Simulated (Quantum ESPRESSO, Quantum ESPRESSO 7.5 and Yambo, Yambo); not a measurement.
**Ta2O5 (Pmmm): Bethe-Salpeter spectra with Yambo**

Aim: the absorption spectrum of Ta2O5 (Pmmm) with electron-hole interaction, and what each part of the kernel does.

Calculated with Quantum ESPRESSO 7.5 and Yambo 5.3.0; PBE and many-body steps on it, plane waves.

### Step 1. Set-up

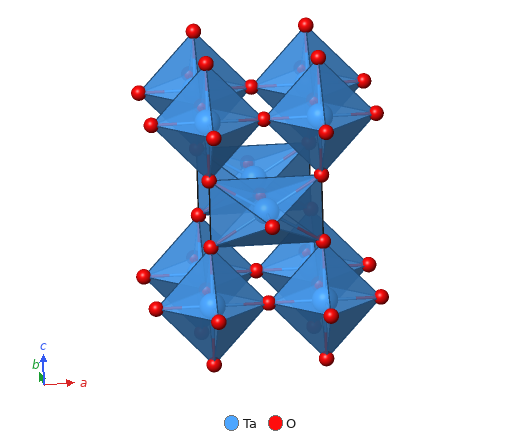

Start, viewed slightly off an axis; tantalum blue, oxygen red. Some periodic images of atoms are drawn too.

The cell and positions come from the Crystallography Open Database and are kept as given unless a step says otherwise. Spin-orbit coupling is left out unless a step names it.

### Step 2. Empty states on the mesh, 4×4×2 mesh, 89 bands

This step: Quantum ESPRESSO 7.5; DFT, PBE, plane waves, norm-conserving pseudopotentials.

The sums over transitions need many empty states on a uniform mesh; this step solves for them.

pw.in

```
&control
  calculation = 'nscf'
  prefix = 'x'
  outdir = 'o'
  pseudo_dir = 'pseudo'
/
&system
  ibrav = 0
  nat = 7
  ntyp = 2
  ecutwfc = 72.0
  nbnd = 89
  force_symmorphic = .true.
/
&electrons
  conv_thr = 1e-9
  electron_maxstep = 80
  diago_full_acc = .true.
  diago_thr_init = 5e-6
/
ATOMIC_SPECIES
  Ta 180.95 Ta.upf
  O 15.999 O.upf
CELL_PARAMETERS angstrom
  3.6770000000 0.0000000000 0.0000000000
  0.0000000000 3.8970000000 0.0000000000
  0.0000000000 0.0000000000 6.2170000000
ATOMIC_POSITIONS crystal
  Ta 0.5000000000 0.0000000000 0.5000000000
  Ta 0.0000000000 0.0000000000 0.0000000000
  O 0.0000000000 0.0000000000 0.3190000000
  O 0.0000000000 0.0000000000 0.6810000000
  O 0.5000000000 0.5000000000 0.5000000000
  O 0.5000000000 0.0000000000 0.0000000000
  O 0.0000000000 0.5000000000 0.0000000000
K_POINTS automatic
  4 4 2 0 0 0
```

Launch:

```
$ OMP_NUM_THREADS=1 mpirun -n 4 pw.x -nk 4 -in pw.in > pw.out
```

The log of the run:

```text
Program PWSCF v.7.5 starts

     This program is part of the open-source Quantum ESPRESSO suite
     for quantum simulation of materials; please cite
         "P. Giannozzi et al., J. Phys.:Condens. Matter 21 395502 (2009);
         "P. Giannozzi et al., J. Phys.:Condens. Matter 29 465901 (2017);
         "P. Giannozzi et al., J. Chem. Phys. 152 154105 (2020);
     in publications or presentations arising from this work. More details at

     Atomic positions and unit cell read from directory:
     o/x.save/

     Message from routine setup:
[...]
48.1130

          k = 0.0000 0.2359 0.0000 (  6216 PWs)   bands (ev):

[...]
39.9297  40.6050  40.8368  41.6019  41.7278  43.3461  43.4851  44.8190
    45.9231  45.9313  47.2145  47.4251  47.5554  47.5670  47.8715  48.3198
    48.7695

          k = 0.0000 0.2359-0.2957 (  6194 PWs)   bands (ev):

     [... further k-points ...]

     highest occupied, lowest unoccupied level (ev):     9.1728    9.3950

     XML data file, pseudopotentials, collected wavefunctions

=------------------------------------------------------------------------------=
   JOB DONE.
=------------------------------------------------------------------------------=
```

Elapsed: 22 s, on 4 MPI ranks of Arm Neoverse V1, shared host; peak memory 0.44 GiB.

Numbers from this step:

- gap: 0.2222 eV
- k of the valence top: -0.5, -0.5, -0.5
- k of the conduction bottom: -0.5, 0, 0
- least direct gap: 0.4001 eV
- k points computed: 18
- lowest point of the top converged band, above the valence top: 36.83 eV

On this mesh the gap is 0.222 eV.

The density comes from a self-consistent run that is not shown.

### Step 3. Conversion and set-up

This step: Yambo 5.3.0; conversion and set-up on PBE, plane waves, norm-conserving pseudopotentials.

The states are converted to the many-body program's format and the q mesh is built.

Launch:

```
$ (cd o/x.save; p2y > p2y.log; mv SAVE ../..); yambo > setup.log
```

The log of the run:

```text
 Yambo, version 5.3.0

 [02] CORE Variables Setup
 =========================

  [02.01] Unit cells
  ==================

  Cell kind             :  Unknown
  Atoms in the cell     :  Ta  O
  number of Ta atoms    :  2
  number of O  atoms    :   5

  List of atomic masses
  Mass of Ta    :  180.9500
  Mass of O     :  15.99900

  List of atomic coordinates    : [cc]
  Ta1       :  3.474261  0.000000  5.874214  order 1
  Ta2       :  0.000000  0.000000  0.000000  order 2
  O1       :  0.000000  0.000000  3.747748  order 3
  O2       :  0.000000  0.000000  8.000679  order 4
[...]
K/Q-points units:
 rlu = crystal or reduced units; cc = cartesian coordinates; iku = interal k-units

 Q [ 1]         [rlu]:  0.000000  0.000000  0.000000
 Q [ 2]         [rlu]:  0.000000  0.000000 -0.500000
 Q [ 3]         [rlu]:  0.000000  0.250000  0.000000
[...]
Q [ 8]         [rlu]:  0.250000  0.000000 -0.500000
 Q [ 9]         [rlu]:  0.250000  0.250000  0.000000
 Q [10]         [rlu]:  0.250000  0.250000 -0.500000
     [... 6 further rows ...]
 Q [17]         [rlu]: -0.500000 -0.500000  0.000000
 Q [18]         [rlu]: -0.500000 -0.500000 -0.500000

  [03.01] X indexes
  =================

   [03.01.01] Sigma indexes
   ========================

 [06] Game Over & Game summary
```

### Step 4. Screening and self-energy, 4×4×2 mesh, 89 bands, screening to 81.6 eV

Now the one-shot GW correction: screening in the RPA, then the self-energy of the levels asked for.

This step: G0W0 on PBE, plane waves, norm-conserving pseudopotentials.

gw1.in

```
HF_and_locXC
gw0
dyson
ppa
em1d
rim_cut
RandQpts= 1000000
RandGvec= 1 RL
EXXRLvcs= 72 Ry
VXCRLvcs= 288 Ry
Chimod= "HARTREE"
% BndsRnXp
 1 | 89 |
%
NGsBlkXp= 6 Ry
% LongDrXp
 1 | 1 | 1 |
%
% GbndRnge
 1 | 89 |
%
DysSolver= "n"
ExtendOut
PPAPntXp= 27.21138 eV
% QPkrange
 1 | 18 | 22 | 33 |
%
```

Launch:

```
$ OMP_NUM_THREADS=1 mpirun -n 4 yambo -F gw1.in -J gw1 -C gw1 > gw1.log
```

The log of the run:

```text
 Yambo, version 5.3.0

 [02] CORE Variables Setup
 =========================

  [... cell, symmetries and grids as in the set-up ...]

  [02.05] Energies & Occupations
  ==============================

  [X] === General ===
  [X] Electronic Temperature                        :  0.000000  0.000000 [eV K]
  [X] Bosonic    Temperature                        :  0.000000  0.000000 [eV K]
  [X] Finite Temperature mode                       : no
  [X] El. density                                   :  0.62861E+24 [cm-3]
[...]
Sx RL components                                 :   6211

   QP @ state[ 1 ] K range                          :   1  18
   QP @ state[ 1 ] b range                          :   22   33
   GF energies kind                                 : Perdew, Burke & Ernzerhof(X)+Perdew, Burke & Ernzerhof(C)
   GF WF`s kind                                     : Perdew, Burke & Ernzerhof(X)+Perdew, Burke & Ernzerhof(C)
   Xs energies kind                                 : Perdew, Burke & Ernzerhof(X)+Perdew, Burke & Ernzerhof(C)
   Xs WF`s kind                                     : Perdew, Burke & Ernzerhof(X)+Perdew, Burke & Ernzerhof(C)

 [11] Game Over & Game summary
```

Numbers from this step:

* G0W0 gap on the mesh: 1.267 eV
* starting gap on the mesh: 0.2222 eV
* k of the valence top: -0.5, -0.5, -0.5
* k of the conduction bottom: 0, 0, 0
* least direct G0W0 gap on the computed points: 1.518 eV

The gap on the mesh goes from 0.22 eV to 1.27 eV, a correction of +1.04 eV.

The gap opens by 1.045 eV; the next steps shift the empty bands rigidly by 1.118 eV, the correction at the start's least direct gap.

### Step 5. Excitons

Light makes an electron and a hole together. The Bethe-Salpeter equation adds their screened attraction and their exchange, in a window of bands around the gap.

This step: Bethe-Salpeter equation on PBE with a scissors shift, plane waves, norm-conserving pseudopotentials.

bse3.in

```
optics
bss
bse
em1s
dipoles
rim_cut
RandQpts= 1000000
RandGvec= 1 RL
Chimod= "HARTREE"
BSKmod= "SEX"
BSEmod= "resonant"
BSSmod= "d"
BSENGexx= 30 Ry
BSENGBlk= 6 Ry
% BSEQptR
 1 | 1 |
%
% BSEBands
 17 | 34 |
%
% BEnRange
 0 | 7 | eV
%
% BDmRange
 0.1 | 0.1 | eV
%
BEnSteps= 141
% BLongDir
 1 | 0 | 0 |
%
% BndsRnXs
 1 | 56 |
%
NGsBlkXs= 6 Ry
% LongDrXs
 1 | 1 | 1 |
%
% KfnQP_E
 1.118 | 1.0 | 1.0 |
%
WRbsWF
```

Launch:

```
$ OMP_NUM_THREADS=1 mpirun -n 4 yambo -F bse3.in -J bse3 -C bse3 > bse3.log
```

The log of the run:

```text
 Yambo, version 5.3.0

 [02] CORE Variables Setup
 =========================

  [... cell, symmetries and grids as in the set-up ...]

  [02.05] Energies & Occupations
  ==============================

  [X] === General ===
  [X] Electronic Temperature                        :  0.000000  0.000000 [eV K]
  [X] Bosonic    Temperature                        :  0.000000  0.000000 [eV K]
  [X] Finite Temperature mode                       : no
  [X] El. density                                   :  0.62861E+24 [cm-3]
  [X] Fermi Level                                   :  9.172840 [eV]

  [X] === Gaps and Widths ===
  [X] Conduction Band Min                           :  0.222182 [eV]
  [X] Valence Band Max                              :  0.000000 [eV]
  [X] Filled Bands                                  :  28
  [X] Empty Bands                                   :   29   89
  [X] Direct Gap                                    :  0.400134 [eV]
  [X] Direct Gap localized at k                     :  17
  [X] Indirect Gap                                  :  0.222182 [eV]
  [X] Indirect Gap between kpts                     :  18  13
  [X] Last valence band width                       :  1.349068 [eV]
  [X] 1st conduction band width                     :  1.212872 [eV]

 [03] Transferred momenta grid and indexing
 ==========================================

 [BZ sampling] Q-grid is User defined and/or read from the database

 IBZ Q-points                                      :  18
 BZ  Q-points                                      :   32

 K/Q-points units:
 rlu = crystal or reduced units; cc = cartesian coordinates; iku = interal k-units

 Q [ 1]         [rlu]:  0.000000  0.000000  0.000000
 Q [ 2]         [rlu]:  0.000000  0.000000 -0.500000
 Q [ 3]         [rlu]:  0.000000  0.250000  0.000000
 Q [ 4]         [rlu]:  0.000000  0.250000 -0.500000
 Q [ 5]         [rlu]:  0.000000 -0.500000  0.000000
 Q [ 6]         [rlu]:  0.000000 -0.500000 -0.500000
 Q [ 7]         [rlu]:  0.250000  0.000000  0.000000
 Q [ 8]         [rlu]:  0.250000  0.000000 -0.500000
 Q [ 9]         [rlu]:  0.250000  0.250000  0.000000
 Q [10]         [rlu]:  0.250000  0.250000 -0.500000
     [... 6 further rows ...]
 Q [17]         [rlu]: -0.500000 -0.500000  0.000000
 Q [18]         [rlu]: -0.500000 -0.500000 -0.500000

  [03.01] X + BSE indexes
  =======================

   [03.01.01] Sigma indexes
   ========================

 [04] Coloumb potential Random Integration (RIM)
 ===============================================

  [04.01] RIM initialization
  ==========================

  * Diagonal components only detected *

  8 x (sBL volume)        :  0.103152 [a.u.]
  sBZ random points       :  1000000
  Points outside the sBZ  :   7992674
  RL volume               :  0.412608 [a.u.]
  Integrated volume       :  0.412987 [a.u.]

  [04.02] RIM integrals
  =====================

  Gamma point sphere radius             :  0.085070 [a.u.]
  Points outside the sphere             :   799839
  [Int_sBZ(q=0) 1/q^2]*(Vol_sBZ)^(-1/3) =:  7.642010
                                 should be <:  7.795600

  Summary of Coulomb integrals for non-metallic bands |Q|[au] RIM/Bare

  Q [1] 0.100000E-4 0.980298 * Q [3] 0.213300 0.990317
  Q [7] 0.226062 1.023848 * Q [2] 0.267405 1.120600
  Q [9] 0.310807 1.027028 * Q [4] 0.342056 1.063911
  Q [8] 0.350157 1.066593 * Q [10] 0.410008 1.040045
  Q [5] 0.426600 1.003539 * Q [13] 0.452124 1.013264
  Q [11] 0.482795 1.006801 * Q [15] 0.499913 1.011680
  Q [6] 0.503481 1.015000 * Q [14] 0.525282 1.019074
  Q [12] 0.551903 1.012815 * Q [16] 0.566938 1.015457
  Q [17] 0.621613 1.006584 * Q [18] 0.676690 1.008481

 [05] External/Internal QP corrections
 =====================================

 [QP_apply] Action to be applied: USER defined scissor

  [05.01]  QP corrections report
  ==============================

  [K+QP] === General ===
  [K+QP] Electronic Temperature                     :  0.000000  0.000000 [eV K]
  [K+QP] Bosonic    Temperature                     :  0.000000  0.000000 [eV K]
[...]
[K+QP] Direct Gap                                 :  1.518134 [eV]
  [K+QP] Direct Gap localized at k                  :  17
  [K+QP] Indirect Gap                               :  1.340182 [eV]
  [K+QP] Indirect Gap between kpts                  :  18  13
  [K+QP] Last valence band width                    :  1.349068 [eV]
  [K+QP] 1st conduction band width                  :  1.212872 [eV]

  [coarse-grid] Minimum Bare Gap        [ev]:  0.222182
  [coarse-grid] Minimum Gap Correction  [ev]:  1.118000

  Eqp @ K [ 1]
  -70.26544 -67.54702 -36.79634 -36.52491 -36.42435 -34.42114 -34.33573 -33.99929
  -19.42004 -18.81297 -18.64503 -17.25811 -16.91281  -7.32578  -6.23728  -4.10296
  -3.934873 -3.887105 -3.512682 -2.943129 -2.857380 -2.450227 -2.273842 -1.979974
  -1.605006 -0.925227 -0.869674 -0.654991  1.488805  1.897802  2.257933  3.348618
    3.55283   4.82531   6.13672   7.00440   7.68205   8.99245  10.05727  10.29841
   11.69178  12.68690  15.11620  15.36001  16.28469  16.49527  16.82978  17.81452
[...]
Eqp @ K [ 2]
[...]
Eqp @ K [ 3]
[...]
Eqp @ K [ 4]
[...]
Eqp @ K [ 5]
[...]
Eqp @ K [ 6]
[...]
Eqp @ K [ 7]
[...]
Eqp @ K [ 8]
[...]
Eqp @ K [ 9]
[...]
-2.698351 -2.117437 -1.266545 -0.727767  2.436372  3.256557  3.732881  5.100762
     [... 49 further rows ...]
   12.95520  13.29152  13.85649  14.25685  15.73464  17.00973  17.39317  17.46707
   17.82553  18.10858  19.06649  19.92441  20.44649  20.78210  21.03278  22.58503

 [06] Dipoles
 ============

  [06.01] Setup: observables and procedures
  =========================================

  [WARNING] [x,Vnl] slows the Dipoles computation. To neglect it rename the ns.kb_pp file

  [WARNING] [r,Vnl^pseudo] included in position and velocity dipoles.

  [WARNING] In case H contains other non local terms, these are neglected

 [07] Static Dielectric Matrix
 =============================

 [WR./bse3//ndb.em1s]------------------------------------------------------------
  Brillouin Zone Q/K grids (IBZ/BZ)                :   18   32   18   32
  RL vectors                                       :   7763 [WF]
  Coulomb cutoff potential                         : none
  Electronic Temperature                           :  0.000000 [K]
  Bosonic    Temperature                           :  0.000000 [K]
  Static diel. fun.  energies                      : Perdew, Burke & Ernzerhof(X)+Perdew, Burke & Ernzerhof(C)
  wavefunctions                                    : Perdew, Burke & Ernzerhof(X)+Perdew, Burke & Ernzerhof(C)
  Global Gauge                                     : length
  X matrix size                                    :  149
  X band range                                     :    1   56
  X e/h energy range                               : -1.000000 -1.000000 [eV]
  X Time ordering                                  : T
  X Hxc Kernel                                     : HARTREE
  X Drude frequency                                :  0.000000  0.000000
  X poles                                          :  100.0000 [o/o]
  RL vectors in the sum                            :   7763
  [r,Vnl] included                                 : yes
  Field direction                                  :  0.577350E-5  0.577350E-5  0.577350E-5
  BZ energy Double Grid                            : no
  BZ energy DbGd points                            : 0
  BZ Q point size factor                           : -1.000000
  X Optical Averaged directions                    : none

 [08] Bethe Salpeter Equation driver
 ===================================

  [08.01] Bethe Salpeter Equation @q1
  ===================================

   [08.01.01] Transition pre-analysis @q1
   ======================================

   [08.01.02] Transition Groups build-up @q1
   =========================================

   [BSK] Transition groups (total):   36
   [BSK] Size (resonant):  2304
   [BSK]         (total):  2304
   [BSK] N. of matrices :  1

   [08.01.03] Loading Dipoles @q1
   ==============================

   [08.01.04] Independent Particles properties @q1
   ===============================================

   ==========================================================

   [BSE] Exchange components :  1673
   [BSE] Correlation components :   149   485

    [08.01.05.01] Screened interaction header I/O
    =============================================

    [08.01.05.02] Main kernel loop
    ==============================

    [08.01.05.03] Wave-Function Phases
    ==================================

    [BSE] WF phases found       :  52.08333 [o/o]

   [08.01.06] BSE solver(s) @q1
   ============================

   [08.01.07] Diago Solver @q1
   ===========================

 [11] Game Over & Game summary
```

Numbers from this step:

| Item | Value |
| --- | --- |
| transitions in the window | 2304 |
| direct gap of the transition levels | 1.518 eV |
| lowest state | 1.197 eV |
| first strong exciton (over a fiftieth of the strongest listed) | 1.824 eV |
| binding of the lowest state below the direct gap | 0.3214 eV |
| Coulomb term of one mesh cell | 0.3828 eV |

The binding is 0.84 times the screened Coulomb term of one mesh cell (0.38 eV), so it is not shown settled.

The lowest state lies at 1.197 eV, 0.321 eV under the direct gap.

Lines within 3 meV are set at the lowest of them, and the highest group, which the list may cut short, is left out; lines within 3 meV are set at the lowest of them, and the highest group, which the list may cut short, is left out. Lines of the exciton spectrum (strongest = 100):

| position (eV) | lines merged | strength, relative |
| --- | --- | --- |
| 1.197 | 1 | 0.0 |
| 1.720 | 1 | 0.0 |
| 1.787 | 1 | 0.0 |
| 1.824 | 1 | 52 |
| 1.832 | 1 | 0.0 |
| 1.932 | 1 | 0.0 |
| 2.037 | 1 | 0.0 |
| 2.064 | 2 | 0.0 |
| 2.102 | 1 | 0.0 |
| 2.128 | 1 | 0.0 |
| 2.149 | 2 | 0.0 |
| 2.171 | 1 | 0.0 |
| 2.190 | 1 | 100 |
| 2.240 | 1 | 0.0 |
| 2.244 | 1 | 0.0 |
| 2.261 | 1 | 0.0 |
| 2.266 | 1 | 0.0 |
| 2.269 | 2 | 0.8 |
| 2.290 | 1 | 45 |

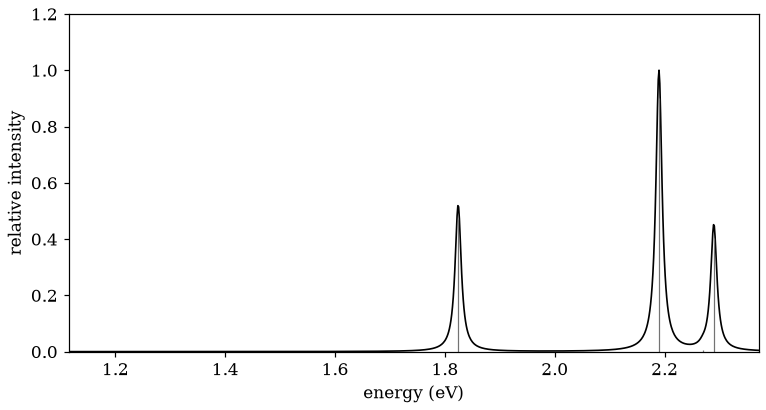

The exciton spectrum, broadened with Lorentzians of width 0.014 eV; bars mark the lines.

The ε₂ has structure finer than the step of the table below, so its rows give means over 0.5 eV, whole bins alone (the curve runs from 0 to 7 eV). Peaks (eV: height): BSE 3.45: 5.97, 3.85: 7.46, 4.30: 10.9, 5.40: 7.67, 6.10: 16.1; no electron-hole interaction 4.85: 7.68, 5.85: 5.19, 6.80: 14.2.

Field along x; broadening 0.1 eV; transition window only. Limits: finite bands, cutoff and mesh; no spin-orbit coupling; coarse k mesh; exciton not shown settled in the k mesh. ε₂ against photon energy; means over each step:

| photon energy (eV) | BSE | no electron-hole interaction |
| --- | --- | --- |
| 0.5 | 0.0543 | 0.0377 |
| 1.0 | 0.0794 | 0.0501 |
| 1.5 | 0.198 | 0.0772 |
| 2.0 | 0.815 | 0.291 |
| 2.5 | 0.757 | 0.767 |
| 3.0 | 1.30 | 0.568 |
| 3.5 | 4.24 | 1.09 |
| 4.0 | 5.70 | 3.19 |
| 4.5 | 6.40 | 4.62 |
| 5.0 | 3.33 | 5.29 |
| 5.5 | 5.55 | 3.54 |
| 6.0 | 10.9 | 4.28 |
| 6.5 | 7.90 | 7.14 |

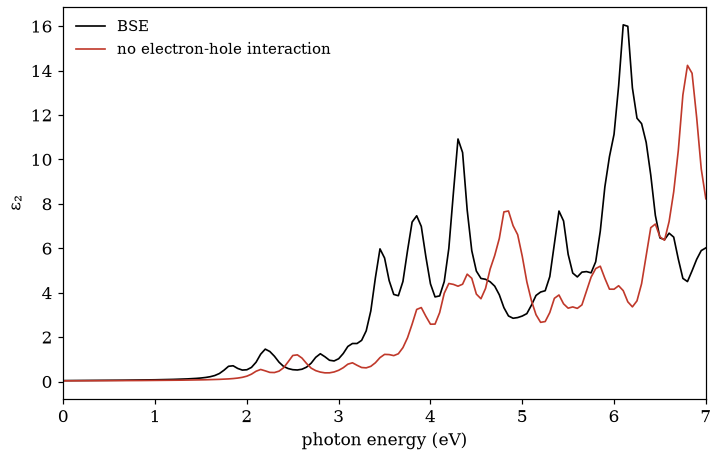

ε₂, plotted against photon energy.

[end of part 1 of 3]

[Paths, hosts, dates, memory and timing lines, banners, echoed tables and standing remarks are left out of the program output.]

[Logs are printed without paths, hosts, clocks, repeated set-up lines and the standing remarks that a program may print on its own settings, such as how far it seeks lower states.]

[Runs of the session that timed out or met a known fault of the program may be left out.]

[Hosts, paths, dates, database ids (printed as entryN), source tags and the programs' standing remarks are cut or masked in the printed files.]
